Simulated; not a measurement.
# AlGeHF (quartet): relaxing a cheap start

Aim: relax a generated start of AlGeHF (quartet) and see which bonds hold.

Program: an electronic-structure code, Gaussian basis. Level of theory: UKS PBE0/def2-TZVP. These are calculated values, not measurements.

## 1. The starting structure

4 atoms, charge 0, spin multiplicity 4.

Atoms are counted from 1 here; the program's logs count them from 0.

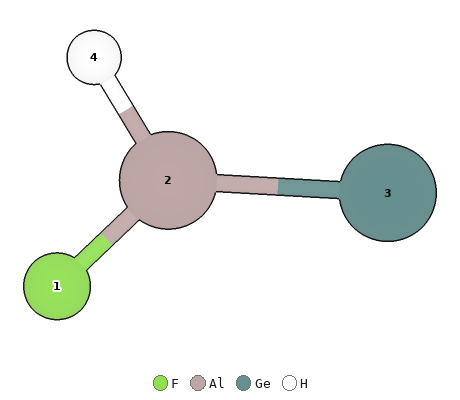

The starting geometry (fluorine green, aluminium light grey, germanium teal, hydrogen white); atoms are numbered from 1 in the order of the file.

The start was built by rule and, where that kept it together, relaxed with GFN2-xTB. Sticks and bond lists go by distance. No spin-orbit coupling is included. 

## 2. Relaxation

Input file in.yaml:

```yaml
crystal:
  periodic: [false, false, false]
  atoms:
    - {symbol: F, position_ang: [-2.603080, -0.051161, -0.002557]}
    - {symbol: Al, position_ang: [-1.092047, 0.643252, 0.009393]}
    - {symbol: Ge, position_ang: [1.106060, -0.255551, -0.003279]}
    - {symbol: H, position_ang: [-1.413519, 2.162066, 0.033090]}
basis:
  gaussian: {orbitals: def2-TZVP}
magnetization: {spin_polarized: true, initial_magnetization: 3}
hamiltonian: {xc: pbe0}
relax: {f_tol: 0.004, max_steps: 80}
```

Launch:

```
dft run in.yaml --threads 1 --pin off --events-out ev --progress --plain --max-ram 2176MiB
```

Standard output, cut to the lines that bear on the results:

```text
Functional definition: PBE0
  name "PBE0"
  cite "Adamo & Barone, J. Chem. Phys. 110, 6158 (1999) doi:10.1063/1.478522"
  cite "Perdew, Burke & Ernzerhof, Phys. Rev. Lett. 77, 3865 (1996) doi:10.1103/PhysRevLett.77.3865"
  parent pbe
[...]
880 factors; their error is unknown
[...]
mean field -65836.54741944 eV, -2419.4484920498 hartree, gradient 3.4e-5 eV, S^2 3.752543; 0 other end points of the search recorded, 0 dependent functions left out
[...]
reference -65836.54744825 eV, -2419.4484931084 hartree; 29, 26 occupied and 93, 96 virtual orbitals, 880 factors
relax step   1: F+E_penalty+E_count = -65836.54741944 eV  Δ(F+E_penalty+E_count) = +0.000e0 eV  max|allowed force component| = 1.274e0 eV/Å  Δτ_max = 0.0000 Å  (33 SCF iters, accepted)
[...]
relax step   5: F+E_penalty+E_count = -65836.70233993 eV  Δ(F+E_penalty+E_count) = -1.932e-4 eV  max|allowed force component| = 6.563e-3 eV/Å  Δτ_max = 0.0066 Å  (27 SCF iters, accepted)
[...]
relax step   6: F+E_penalty+E_count = -65836.70234418 eV  Δ(F+E_penalty+E_count) = -4.250e-6 eV  max|allowed force component| = 3.309e-4 eV/Å  Δτ_max = 0.0011 Å  (24 SCF iters, accepted)
880 factors; their error is unknown
[...]
mean field -65836.70234418 eV, -2419.4541854290 hartree, gradient 2.8e-5 eV, S^2 3.752164; 1 other end points of the search recorded, 0 dependent functions left out
[...]
reference -65836.70237375 eV, -2419.4541865155 hartree; 29, 26 occupied and 93, 96 virtual orbitals, 880 factors
Total energy: -65836.70237375 eV, -2419.4541865155 hartree
Atom 0 at    -2.518061    -0.225042    -0.005237 Å, force     0.000036    -0.000220    -0.000003 eV/Å
Atom 1 at    -1.177446     0.729977     0.010701 Å, force     0.000105    -0.000227    -0.000004 eV/Å
Atom 2 at     1.037145    -0.301872    -0.004055 Å, force    -0.000331     0.000159     0.000002 eV/Å
Atom 3 at    -1.344224     2.295543     0.035238 Å, force     0.000189     0.000288     0.000005 eV/Å
Dipole moment:     0.215408     0.151569     0.002531 e Å
```

It took 29 s on 1 thread of Intel Xeon Platinum 8488C, shared host; peak memory 0.33 GiB.

Relaxation path:

```csv
step,energy from step 1 (eV),largest force component (eV/Å)
1,0.0000,1.2741
2,-0.1286,1.0260
3,-0.1484,0.4369
4,-0.1547,0.0428
5,-0.1549,0.0066
6,-0.1549,0.0003
```

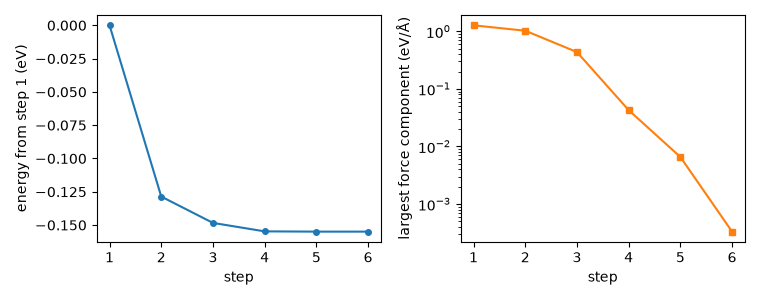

Energy and largest force along the relaxation.

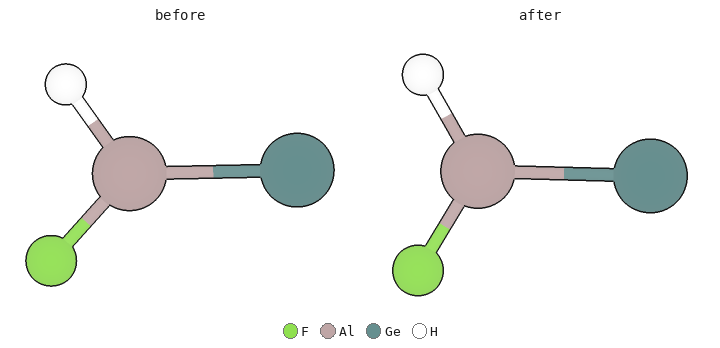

The geometry before (left) and after (right).

Bond lengths before and after, largest changes first:

```csv
bond,before (Å),after (Å),change (Å)
Al2–Ge3,2.375,2.443,+0.068
Al2–H4,1.553,1.575,+0.022
F1–Al2,1.663,1.646,-0.017
```

Mulliken charges at the end point, from the report:

```csv
atom,value (e)
F1,-0.33
Al2,0.53
Ge3,-0.15
H4,-0.05
```

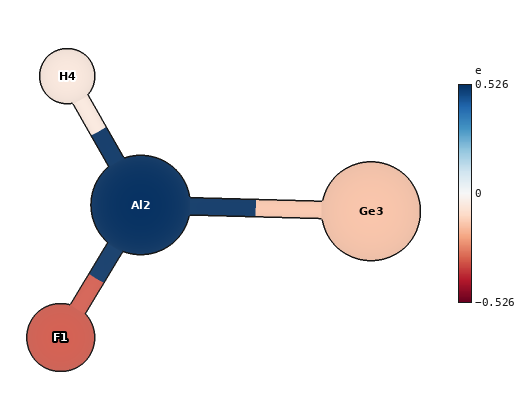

Mulliken charges at the end point, from the report, as colours on the atoms.

At the end: Bond lengths: F1–Al2 1.646 Å, Al2–Ge3 2.443 Å, Al2–H4 1.575 Å. Angles: F1–Al2–Ge3 119.5°, F1–Al2–H4 119.4°, Ge3–Al2–H4 121.1°.

## 3. Results

| quantity | value |
| --- | --- |
| steps | 6 |
| energy gained | 0.155 eV |
| shift from the start (rms) | 0.143 Å |
| total energy | -65836.7024 eV |
| dipole moment | 1.27 D |
| ⟨S²⟩ | 3.752 |

The bonds of the start are those of the end. Al2–Ge3 went from 2.375 to 2.443 Å. No vibrations were run, so this is a stationary point, not a proven minimum, and this spin need not be the ground state's.
